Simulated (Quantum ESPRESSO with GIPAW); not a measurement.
# Chemical-shift anisotropy of ²⁹Si in SiS₂

SiS₂ (space group P2₁/c, No. 14). The magnetic shielding tensors come from a GIPAW calculation (PBEsol, Quantum ESPRESSO), after the atoms had been relaxed in the given cell. The plot shows what the Si site would give in a powder that doesn't spin, from the shielding tensor alone; couplings to other nuclei are left out, and 2.4 ppm of broadening is added. No reference line is used, so all values count from the isotropic shift.

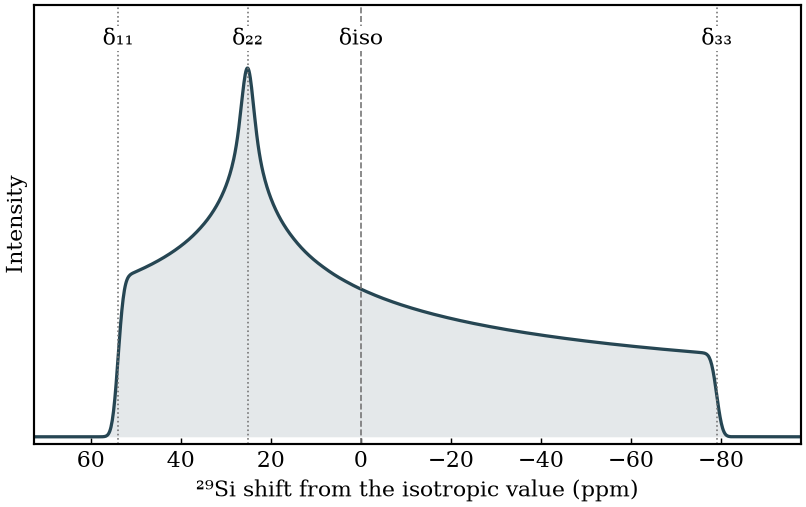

## Exercises

1. At which shifts do the tensor's principal values lie?
2. Where would the line stand under fast magic-angle spinning?
3. How large is the span?

## Answers

1. 53.9, 25.2 and −79.1 ppm: the two ends and the peak between them.
2. At zero, their mean.
3. 133.0 ppm.

Each Si atom has four S at 2.13 to 2.15 Å. The run says nothing on whether this crystal structure is the stable one.

Measured cost of this study's runs, whether or not they are used above (PBEsol, SiS2, 12 atoms, k-mesh 4×3×4, cutoff 55 Ry), all on 4 MPI ranks of Arm Neoverse V2, shared host:

| program | run | wall time |
| --- | --- | --- |
| Quantum ESPRESSO's pw.x | SCF | 75 s |
| Quantum ESPRESSO's gipaw.x | NMR shieldings | 18 min |

Each time is that of one step. Some steps read the files of earlier runs, which need not all be listed here.

[This study's Quantum ESPRESSO runs used a patched development version (8.0dev).]
